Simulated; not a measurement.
# Quasi-harmonic thermodynamics of AlP (F-43m), part 3 of 4

Aim: the lattice, expansion, heat capacity and bulk modulus of AlP as it warms.

What experiment has found for this phase:
- heat capacity C_P per formula unit 42 J/mol/K and bulk modulus 86 GPa near room temperature (given in “High-Throughput Prediction of Finite-Temperature Properties using the Quasi-Harmonic Approximation”, 2016, arXiv:1603.06924)

DFT LDA, scalar-relativistic, plane waves, PAW (the session's first sound run).

So far, isothermal bulk modulus at 298 K (GPa): step 5 (the quasi-harmonic study, functional LDA, q-mesh 2×2×2) 86.6. Also principal linear expansion coefficients at 298 K (× 1e-6/K): step 5 2.02.

The database entry behind the starting cell differs from later determinations by our own check (0.1 to 0.3 % short, probably kX units), so it need not match the best structure at ambient conditions.

**6. The quasi-harmonic study, q-mesh 4×4×4**

The study relaxes the crystal at several strains, solves the phonons on some of them and minimises the free energy at each temperature (static energy, vibrations, the electrons in a metal, and PV under a set pressure); the q-mesh sets how far the force constants reach.

The input, input.yaml:

```yaml
crystal:
  lattice:
    - [0.0, 2.7169780655, 2.7169780655]
    - [2.7169780655, 0.0, 2.7169780655]
    - [2.7169780655, 2.7169780655, 0.0]
  atoms:
    - { symbol: Al, position: [0.0, 0.0, 0.0] }
    - { symbol: P, position: [0.25, 0.25, 0.25] }
kpoints:
  mp_grid: { grid: [8, 8, 8] }
hamiltonian:
  xc: lda
scf:
  occupations: { method: fixed }
output:
  eigenvalues: true
phonons:
  method: dfpt
  qmesh: [4, 4, 4]
  temperatures: { t_max: 800.0, t_step: 50 }
  thermal_expansion: {}
```

Launch:

```bash
> dft run input.yaml --threads 4 --pin off --max-ram 16384MiB --backend cpu --events-out ev --progress --plain --runs-dir out
```

Numbers of over 12 decimals in the logs are rounded to 6 here.

Log:

```text
[...]
Crystal: 2 atoms, lattice volume = 40.113 Å³
Basis set: ecut = 487.2 eV, 941 PW (Γ), exchange–correlation on 60×60×60 points (8 copies of the dense FFT grid, shifted against one another)
Bands: 8, of which v1, the nominal top of the filled ones, is band 4 counted from 1 (3 counted from 0)
Symmetry: 24 space group operations
[...]
k-points: 29 of 512 (time reversal used)
[...]
SCF iter   1: F=—  HF=-1240.044503 eV  |F-HF|=—  |Δ(HF+E_count)|=         —  Δρ=4.30e-3  dr2=7.31e-3  ethr=1.77e-3  ⟨swp⟩=5.3  Hψ=1706  notcnv=0  defer=51
[...]
SCF iter   7: F=-1240.042253 eV  HF=-1240.042253 eV  |F-HF|=2.96e-12  |Δ(HF+E_count)|=  1.50e-10  Δρ=9.66e-8  dr2=5.20e-12  ethr=1.00e-12  ⟨swp⟩=10.8  Hψ=1919  notcnv=0
SCF 1 converged in 7 iterations: F = -1240.042253 eV  dr2 = 5.20e-12
[...]
relax step   1: F+E_penalty+E_count = -1240.04225314 eV  Δ(F+E_penalty+E_count) = +0.000e0 eV  max|allowed force component| = 1.573e-16 eV/Å  Δτ_max = 0.0000 Å  (7 SCF iters, accepted)
SCF converged after 7 iterations
Free energy (F): -1240.042253 eV
[...]
Internal energy: -1240.042253 eV  (E = F + TS)
E sigma→0 (E₀):  -1240.042253 eV
Fermi energy:    5.004227 eV
[...]
--- Stress (GPa, compression-positive) ---
       -0.006007      -0.000000      -0.000000
       -0.000000      -0.006007       0.000000
        0.000000       0.000000      -0.006007
  P = ⅓ Tr σ = -0.0060 GPa (-0.060 kbar)
--- Band table (eV; the first three rows and the last of 29) ---
[...]
── thermal expansion: 3 new cells, 3 in all ──
thermal expansion: relaxation of cell 2
thermal expansion: relaxation of cell 3
── thermal expansion: 2 new cells, 5 in all ──
thermal expansion: relaxation of cell 4
thermal expansion: lower-state search of cell 4
thermal expansion: phonons of cell 4
thermal expansion: relaxation of cell 5
thermal expansion: phonons of cell 5
── thermal expansion: 5 new cells, 10 in all ──
thermal expansion: relaxation of cell 6
thermal expansion: relaxation of cell 7
thermal expansion: relaxation of cell 8
thermal expansion: relaxation of cell 9
thermal expansion: relaxation of cell 10
thermal expansion: phonons of cell 6
thermal expansion: phonons of cell 7
--- Relaxed structure (1 steps of the walk, 1 accepted, 0 SCFs on fresh bases) ---
  F+E_penalty+E_count = -1240.04225314 eV   max|allowed force component| = 1.573e-16 eV/Å
  atoms:
    - { symbol: Al, position: [0.0, 0.0, 0.0] }
    - { symbol: P, position: [0.25, 0.25, 0.25] }
--- Thermal expansion: 10 cells in 3 rounds, 0 GPa ---
  no lower state was reached at cell 4
  without vibrations: a 3.84230, b 3.84230, c 3.84230 Å, V 40.1107 Å³, B 90.07 GPa
  at 0 K: a 3.84862, b 3.84862, c 3.84862 Å, V 40.3088 Å³, B 88.61 GPa
  zero-point expansion: a +0.164, b +0.164, c +0.164, V +0.494 %
[...]
0.00    3.84862    3.84862    3.84862    40.3088 |    0.00    0.00    0.00    0.00 |    2.40 |     0.000     0.000 |    88.61    88.61
   100.00    3.84843    3.84843    3.84843    40.3029 |   -0.64   -0.64   -0.64   -1.91 |    4.35 |    16.914    16.914 |    88.42    88.43
   200.00    3.84863    3.84863    3.84863    40.3092 |    1.65    1.65    1.65    4.95 |    7.20 |    33.599    33.589 |    87.74    87.76
   298.15    3.84954    3.84954    3.84954    40.3377 |    2.99    2.99    2.99    8.98 |       - |    41.143    41.093 |    86.86    86.96
   350.00    3.85018    3.85018    3.85018    40.3578 |    3.41    3.41    3.41   10.23 |    9.64 |    43.296    43.219 |    86.37    86.52
   450.00    3.85160    3.85160    3.85160    40.4026 |    3.93    3.93    3.93   11.79 |   10.60 |    45.792    45.662 |    85.40    85.64
   550.00    3.85318    3.85318    3.85318    40.4523 |    4.25    4.25    4.25   12.76 |   11.29 |    47.178    46.994 |    84.43    84.76
   650.00    3.85487    3.85487    3.85487    40.5054 |    4.48    4.48    4.48   13.45 |   11.82 |    48.030    47.790 |    83.45    83.87
   750.00    3.85663    3.85663    3.85663    40.5611 |    4.67    4.67    4.67   14.00 |   12.26 |    48.598    48.302 |    82.47    82.98
   800.00    3.85754    3.85754    3.85754    40.5897 |    4.74    4.74    4.74   14.23 |   12.45 |    48.816    48.491 |    81.99    82.54
[...]
vibrations' free energy: its fit passes through its cells
  the electrons' free energy at temperature is not in it: every band gap is over 0.83 eV
  free energies summed between the sampled wave vectors
[...]
band gaps on the cells' k-points are 1.360 to 1.479 eV
```

Run time: 2.7 min. Hardware: 4 threads of Arm Neoverse V2, shared host; peak memory 0.8 GiB.

This step gave:

```yaml
volume_expansion_coefficient_at_298_k: 8.983 1e-6/K
c_p_at_298_k: 20.57 J/mol-atom/K
entropy_at_298_k: 21.09 J/mol-atom/K
isothermal_bulk_modulus_at_298_k: 86.86 GPa
grueneisen_parameter_at_298_k: 0.4613
volume_at_298_k: 20.17 Å³/atom
principal_linear_expansion_coefficients_at_298_k: 2.994, 2.994, 2.994 1e-6/K
```

Strained cells of the study; zero-point energy where phonons were solved; the pressures are stresses at a fixed cutoff and can carry an offset from the finite basis. Expansion cells, by row:

```csv
cell,|a| (Å),|b| (Å),|c| (Å),V (Å³/atom),E - E_lowest (meV/atom),"pressure, compression positive (GPa)",gap (eV),zero-point energy (meV/atom)
1,3.842,3.842,3.842,20.06,0,-0.014,1.42,-
2,3.873,3.873,3.873,20.54,3.184,-2.063,1.465,-
3,3.812,3.812,3.812,19.58,3.258,2.247,1.372,-
4,3.843,3.843,3.843,20.06,0,-0.027,1.42,56.38
5,3.862,3.862,3.862,20.36,1.283,-1.332,1.448,55.55
6,3.852,3.852,3.852,20.2,0.291,-0.646,1.433,55.99
7,3.869,3.869,3.869,20.48,2.485,-1.832,1.46,55.22
8,3.804,3.804,3.804,19.47,5.087,2.837,1.36,-
9,3.823,3.823,3.823,19.76,1.241,1.362,1.391,-
10,3.883,3.883,3.883,20.7,5.513,-2.676,1.479,-
```

Quasi-harmonic; a, b, c are the run's own cell vectors. Expansion, by row:

```csv
T (K),a (Å),b (Å),c (Å),alpha (deg),beta (deg),gamma (deg),cell volume (Å³/cell),alpha_a (1e-6/K),alpha_b (1e-6/K),alpha_c (1e-6/K),alpha_V (1e-6/K),C_P (J/mol-atom/K),C_V (J/mol-atom/K),S (J/mol-atom/K),B_T (GPa),B_S (GPa),Grueneisen,extrapolation,fit error (1e-6/K)
0,3.849,3.849,3.849,60,60,60,40.31,0,0,0,0,0,0,0,88.61,88.61,-,0,0
50,3.849,3.849,3.849,60,60,60,40.31,-0.63,-0.63,-0.63,-1.9,2.93,2.93,1.105,88.58,88.59,-0.699,0,0
100,3.848,3.848,3.848,60,60,60,40.3,-0.64,-0.64,-0.64,-1.91,8.457,8.457,4.857,88.42,88.43,-0.242,0,0
150,3.848,3.848,3.848,60,60,60,40.3,0.54,0.54,0.54,1.61,13.31,13.31,9.242,88.13,88.13,0.13,0,0
200,3.849,3.849,3.849,60,60,60,40.31,1.65,1.65,1.65,4.95,16.8,16.79,13.58,87.74,87.76,0.314,0,0
250,3.849,3.849,3.849,60,60,60,40.32,2.45,2.45,2.45,7.36,19.1,19.09,17.6,87.3,87.36,0.408,0,0.01
298.1,3.85,3.85,3.85,60,60,60,40.34,2.99,2.99,2.99,8.98,20.57,20.55,21.09,86.86,86.96,0.461,0,0.01
300,3.85,3.85,3.85,60,60,60,40.34,3.01,3.01,3.01,9.04,20.62,20.59,21.22,86.84,86.95,0.463,0,0.01
350,3.85,3.85,3.85,60,60,60,40.36,3.41,3.41,3.41,10.23,21.65,21.61,24.48,86.37,86.52,0.497,0,0.01
400,3.851,3.851,3.851,60,60,60,40.38,3.7,3.7,3.7,11.11,22.37,22.32,27.42,85.89,86.08,0.52,0,0.01
450,3.852,3.852,3.852,60,60,60,40.4,3.93,3.93,3.93,11.79,22.9,22.83,30.09,85.4,85.64,0.536,0,0.01
500,3.852,3.852,3.852,60,60,60,40.43,4.11,4.11,4.11,12.32,23.29,23.21,32.52,84.92,85.2,0.549,0,0.01
550,3.853,3.853,3.853,60,60,60,40.45,4.25,4.25,4.25,12.76,23.59,23.5,34.76,84.43,84.76,0.558,0,0.01
600,3.854,3.854,3.854,60,60,60,40.48,4.38,4.38,4.38,13.13,23.82,23.72,36.82,83.94,84.31,0.566,0,0.01
650,3.855,3.855,3.855,60,60,60,40.51,4.48,4.48,4.48,13.45,24.02,23.89,38.73,83.45,83.87,0.573,0,0.01
700,3.856,3.856,3.856,60,60,60,40.53,4.58,4.58,4.58,13.74,24.17,24.04,40.52,82.96,83.42,0.579,0,0.01
750,3.857,3.857,3.857,60,60,60,40.56,4.67,4.67,4.67,14,24.3,24.15,42.19,82.47,82.98,0.584,0,0.01
800,3.858,3.858,3.858,60,60,60,40.59,4.74,4.74,4.74,14.23,24.41,24.25,43.77,81.99,82.54,0.588,0,0.01
```

The expansion coefficient by temperature; values in 1e-6/K:

| temperature (K) | volume | principal 1 |
| --- | --- | --- |
| 0 | 0 | 0 |
| 50 | -1.9 | -0.63 |
| 100 | -1.91 | -0.64 |
| 150 | 1.61 | 0.54 |
| 200 | 4.95 | 1.65 |
| 250 | 7.36 | 2.45 |
| 298 | 8.98 | 2.99 |
| 300 | 9.04 | 3.01 |
| 350 | 10.2 | 3.41 |
| 400 | 11.1 | 3.7 |
| 450 | 11.8 | 3.93 |
| 500 | 12.3 | 4.11 |
| 550 | 12.8 | 4.25 |
| 600 | 13.1 | 4.38 |
| 650 | 13.4 | 4.48 |
| 700 | 13.7 | 4.58 |
| 750 | 14 | 4.67 |
| 800 | 14.2 | 4.74 |

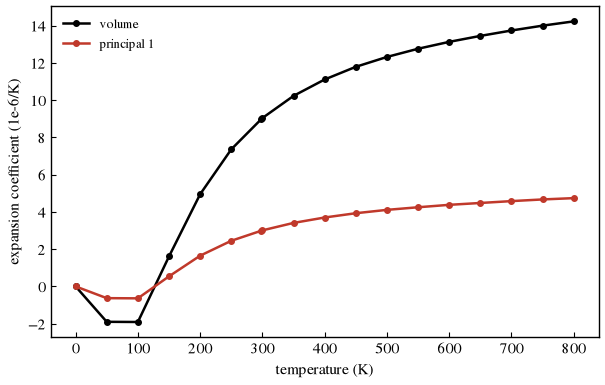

Expansion coefficient, plotted against temperature.

Changing the q-mesh (2×2×2 → 4×4×4) takes the volume expansion at 298 K from 6.05 to 8.98 × 10⁻⁶/K and B_T from 86.6 to 86.9 GPa.

**7. A new level, relaxed again**

The functional, the potentials or the cutoff change, so the crystal is relaxed again at the new setting.

This step: DFT PBE, scalar-relativistic, plane waves, PAW.

input.yaml, the sections that differ from step 6:

```yaml
hamiltonian:
  xc: pbe
output:
  forces: true
  stress: true
  eigenvalues: true
relax:
  adjacent_minimum: "off"
  f_tol: 0.001
  max_steps: 60
  cell: { stress_tol: 0.01 }
# crystal, kpoints, scf: as in step 6
# phonons: removed
```

Total energies of two functionals don't compare.

Log:

```text
[...]
Crystal: 2 atoms, lattice volume = 40.113 Å³
Basis set: ecut = 420 eV, 749 PW (Γ), exchange–correlation on 54×54×54 points (8 copies of the dense FFT grid, shifted against one another)
Bands: 8, of which v1, the nominal top of the filled ones, is band 4 counted from 1 (3 counted from 0)
Symmetry: 24 space group operations
[...]
k-points: 29 of 512 (time reversal used)
[...]
SCF iter   1: F=—  HF=-1294.425211 eV  |F-HF|=—  |Δ(HF+E_count)|=         —  Δρ=1.18e-3  dr2=8.95e-4  ethr=1.77e-3  ⟨swp⟩=5.2  Hψ=1695  notcnv=0  defer=51
[...]
SCF iter   6: F=-1294.425105 eV  HF=-1294.425105 eV  |F-HF|=4.18e-10  |Δ(HF+E_count)|=  2.76e-10  Δρ=1.21e-6  dr2=8.23e-10  ethr=7.12e-11  ⟨swp⟩=6.7  Hψ=1773  notcnv=0
SCF 1 converged in 6 iterations: F = -1294.425105 eV  dr2 = 8.23e-10
[...]
relax step   1: F+E_penalty+E_count = -1294.42510453 eV  Δ(F+E_penalty+E_count) = +0.000e0 eV  max|allowed force component| = 1.665e-16 eV/Å  Δτ_max = 0.0000 Å  P = +3.641 GPa  Ω = 40.113 Å³  (6 SCF iters, dr2 threshold 1.00e-7 eV, accepted)
Crystal: 2 atoms, lattice volume = 41.311 Å³
Basis set: ecut = 420 eV, 869 PW (Γ), exchange–correlation on 54×54×54 points (8 copies of the dense FFT grid, shifted against one another)
[...]
SCF iter   5: F=-1294.441675 eV  HF=-1294.441675 eV  |F-HF|=3.01e-9  |Δ(HF+E_count)|=   3.99e-7  Δρ=2.39e-6  dr2=2.79e-9  ethr=2.50e-9  ⟨swp⟩=9.4  Hψ=1747  notcnv=0
SCF 2 converged in 5 iterations: F = -1294.441675 eV  dr2 = 2.79e-9
[...]
relax step   2: F+E_penalty+E_count = -1294.44167494 eV  Δ(F+E_penalty+E_count) = -1.657e-2 eV  max|allowed force component| = 4.163e-17 eV/Å  Δτ_max = 0.0000 Å  P = +0.924 GPa  Ω = 41.311 Å³  energy of the carried Pulay correction = -2.427e-4 eV  (5 SCF iters, dr2 threshold 2.00e-7 eV, accepted)
Crystal: 2 atoms, lattice volume = 41.734 Å³
[...]
SCF iter   4: F=-1294.442874 eV  HF=-1294.442874 eV  |F-HF|=3.94e-8  |Δ(HF+E_count)|=   2.08e-7  Δρ=1.22e-5  dr2=4.47e-8  ethr=2.50e-9  ⟨swp⟩=8.7  Hψ=1701  notcnv=0
SCF 3 converged in 4 iterations: F = -1294.442874 eV  dr2 = 4.47e-8
relax step   3: F+E_penalty+E_count = -1294.44287355 eV  Δ(F+E_penalty+E_count) = -1.199e-3 eV  max|allowed force component| = 4.626e-18 eV/Å  Δτ_max = 0.0000 Å  P = +0.054 GPa  Ω = 41.734 Å³  energy of the carried Pulay correction = -3.268e-4 eV  (4 SCF iters, dr2 threshold 2.00e-7 eV, accepted)
[...]
relax step   4: F+E_penalty+E_count = -1294.44287293 eV  Δ(F+E_penalty+E_count) = +6.276e-7 eV  max|allowed force component| = 3.238e-17 eV/Å  Δτ_max = 0.0000 Å  P = +0.001 GPa  Ω = 41.761 Å³  energy of the carried Pulay correction = -3.321e-4 eV  (4 SCF iters, dr2 threshold 7.22e-9 eV, accepted)
[...]
relax step   5: F+E_penalty+E_count = -1294.44330286 eV  Δ(F+E_penalty+E_count) = -4.299e-4 eV  max|allowed force component| = 4.279e-17 eV/Å  Δτ_max = 0.0000 Å  P = +0.019 GPa  Ω = 41.761 Å³  stress off target by 1.89e-2 GPa  SCF on the basis re-selected at this cell (its energy is not comparable with the rows above)  (6 SCF iters)
[...]
relax step   6: F+E_penalty+E_count = -1294.44330165 eV  Δ(F+E_penalty+E_count) = +1.209e-6 eV  max|allowed force component| = 5.089e-17 eV/Å  Δτ_max = 0.0000 Å  P = -0.000 GPa  Ω = 41.770 Å³  energy of the carried Pulay correction = -1.772e-6 eV  (4 SCF iters, dr2 threshold 8.95e-10 eV, accepted)
[...]
SCF iter   6: F=-1294.443302 eV  HF=-1294.443302 eV  |F-HF|=2.27e-13  |Δ(HF+E_count)|=  4.55e-13  Δρ=9.00e-9  dr2=2.32e-14  ethr=1.00e-12  ⟨swp⟩=8.2  Hψ=1902  notcnv=0
SCF 7 converged in 6 iterations: F = -1294.443302 eV  dr2 = 2.32e-14
relax step   7: F+E_penalty+E_count = -1294.44330165 eV  Δ(F+E_penalty+E_count) = +6.821e-13 eV  max|allowed force component| = 3.238e-17 eV/Å  Δτ_max = 0.0000 Å  P = -0.000 GPa  Ω = 41.770 Å³  stress off target by 2.12e-5 GPa  SCF on the basis re-selected at this cell (its energy is not comparable with the rows above)  (6 SCF iters)
[...]
SCF converged after 6 iterations
Free energy (F): -1294.443302 eV
[...]
Internal energy: -1294.443302 eV  (E = F + TS)
E sigma→0 (E₀):  -1294.443302 eV
Fermi energy:    4.796184 eV
[...]
--- Stress (GPa, compression-positive) ---
       -0.000021      -0.000000      -0.000000
       -0.000000      -0.000021       0.000000
       -0.000000       0.000000      -0.000021
  P = ⅓ Tr σ = -0.0000 GPa (-0.000 kbar)
--- Band table (eV; the first three rows and the last of 29) ---
[...]
--- Relaxed structure (5 steps of the walk, 5 accepted, 2 SCFs on fresh bases) ---
[...]
cell:  # Å, volume = 41.7704 Å³
    - [0, 2.753887, 2.753887]
    - [2.753887, 0, 2.753887]
    - [2.753887, 2.753887, 0]
  atoms:
    - { symbol: Al, position: [0, 0, 0] }
    - { symbol: P, position: [0.25, 0.25, 0.25] }
```

The job ended after 2.4 s (4 threads; peak memory 0.3 GiB; 8.1 s of CPU time).

The steps of the relaxation:

```
step  energy less that of the first step (eV)  largest force component (eV/Å)  pressure (GPa)  volume (Å³)
   1                                   0.0000                          0.0000            3.64        40.11
   2                                  -0.0166                          0.0000            0.92        41.31
   3                                  -0.0178                          0.0000            0.05        41.73
   4                                  -0.0178                          0.0000            0.00        41.76
  5*                                  -0.0182                          0.0000            0.02        41.76
   6                                  -0.0182                          0.0000            0.00        41.77
  7*                                  -0.0182                          0.0000            0.00        41.77
```

Relaxation steps marked * repeat the geometry before them on a plane-wave basis chosen anew for their cell, so energy and pressure can jump there.

Forces are held to the 24 operations that the run works with; a distortion that breaks them can't arise in this run.

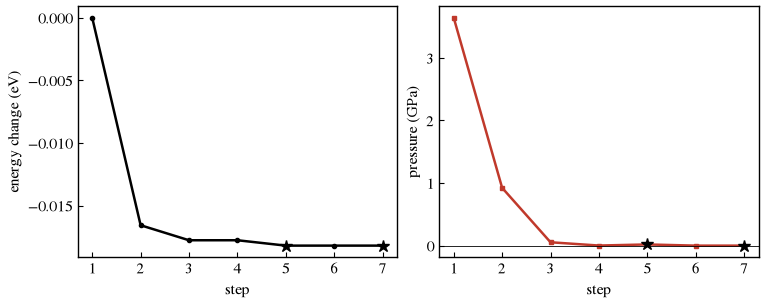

Energy and pressure along the relaxation. Stars mark steps on a basis chosen anew.

| conventional cell, symmetrised | before | after | change |
| --- | --- | --- | --- |
| a (Å) | 5.434 | 5.508 | +1.4 % |
| b (Å) | 5.434 | 5.508 | +1.4 % |
| c (Å) | 5.434 | 5.508 | +1.4 % |
| volume (Å³/atom) | 20.06 | 20.89 | +4.1 % |

The relaxed structure:

```xyz
2
Lattice="0.0000 2.7539 2.7539 2.7539 0.0000 2.7539 2.7539 2.7539 0.0000" Properties=species:S:1:pos:R:3 pbc="T T T"
Al    0.0000    0.0000    0.0000
P     1.3769    1.3769    1.3769
```

This step gave:

* pressure: -2.12e-5 GPa
* gap on the k-mesh: 1.632 eV
* volume per atom: 20.89 Å³

The residual pressure is -2.1e-5 GPa, small enough for phonons.

**8. The quasi-harmonic study, q-mesh 4×4×4 (run 2)**

Thermal expansion follows from how the free energy of the vibrations (and of the electrons in a metal) changes with strain, so the program makes strained cells, their phonons and a fit in one run.

input.yaml, the sections that differ from step 7:

```yaml
crystal:
  lattice:
    - [0.0, 2.7538867051, 2.7538867051]
    - [2.7538867051, 0.0, 2.7538867051]
    - [2.7538867051, 2.7538867051, 0.0]
  atoms:
    - { symbol: Al, position: [0.0, 0.0, 0.0] }
    - { symbol: P, position: [0.25, 0.25, 0.25] }
output:
  eigenvalues: true
phonons:
  method: dfpt
  qmesh: [4, 4, 4]
  temperatures: { t_max: 800.0, t_step: 50 }
  thermal_expansion: {}
# kpoints, hamiltonian, scf: as in step 7
# relax: removed
```

Log:

```text
[...]
Crystal: 2 atoms, lattice volume = 41.770 Å³
Basis set: ecut = 487.2 eV, 965 PW (Γ), exchange–correlation on 60×60×60 points (8 copies of the dense FFT grid, shifted against one another)
Bands: 8, of which v1, the nominal top of the filled ones, is band 4 counted from 1 (3 counted from 0)
Symmetry: 24 space group operations
[...]
800.00    3.91254    3.91254    3.91254    42.3507 |    5.60    5.60    5.60   16.81 |   14.97 |    49.003    48.570 |    75.15    75.82
[...]
vibrations' free energy: its fit passes through its cells
  the electrons' free energy at temperature is not in it: every band gap is over 0.83 eV
  free energies summed between the sampled wave vectors
[...]
band gaps on the cells' k-points are 1.574 to 1.690 eV
[key lines of the parts left out:]
SCF converged after 8 iterations
Free energy (F): -1294.443844 eV
Fermi energy:    4.796177 eV
P = ⅓ Tr σ = -0.0015 GPa (-0.015 kbar)
```

Run time: 2.7 min. Hardware: 4 threads; peak memory 0.83 GiB; 10 min of CPU time.

Strained cells of the study; zero-point energy where phonons were solved; the pressures are stresses at a fixed cutoff and can carry an offset from the finite basis. Expansion cells, by row:

```
cell  |a| (Å)  |b| (Å)  |c| (Å)  V (Å³/atom)  E - E_lowest (meV/atom)  pressure, compression positive (GPa)  gap (eV)  zero-point energy (meV/atom)
   1    3.895    3.895    3.895        20.89                        0                                -0.005     1.632                             -
   2    3.926    3.926    3.926        21.39                     3.03                                -1.885     1.676                             -
   3    3.864    3.864    3.864        20.39                    3.128                                 2.072     1.586                             -
   4    3.895    3.895    3.895        20.89                        0                                -0.021     1.632                         55.15
   5    3.914    3.914    3.914         21.2                    1.226                                -1.219      1.66                         54.32
   6    3.904    3.904    3.904        21.04                    0.276                                -0.589     1.645                         54.76
   7    3.922    3.922    3.922        21.33                    2.374                                -1.677     1.671                         53.99
   8    3.856    3.856    3.856        20.27                    4.863                                 2.611     1.574                             -
   9    3.875    3.875    3.875        20.58                    1.185                                 1.255     1.604                             -
  10    3.936    3.936    3.936        21.56                    5.268                                -2.451      1.69                             -
```

Changing the level of theory (LDA → PBE) takes the volume expansion at 298 K from 8.98 to 11.4 × 10⁻⁶/K and B_T from 86.9 to 79.7 GPa.

[end of part 3 of 4]

[Logs are printed without paths, hosts, clocks, repeated set-up lines and the standing remarks that a program may print on its own settings, such as how far it seeks lower states.]

[Hosts, paths, dates, database ids (printed as entryN), source tags and the programs' standing remarks are cut or masked in the printed files.]

[A step with changed settings may run another functional than the one named; its input shows which.]
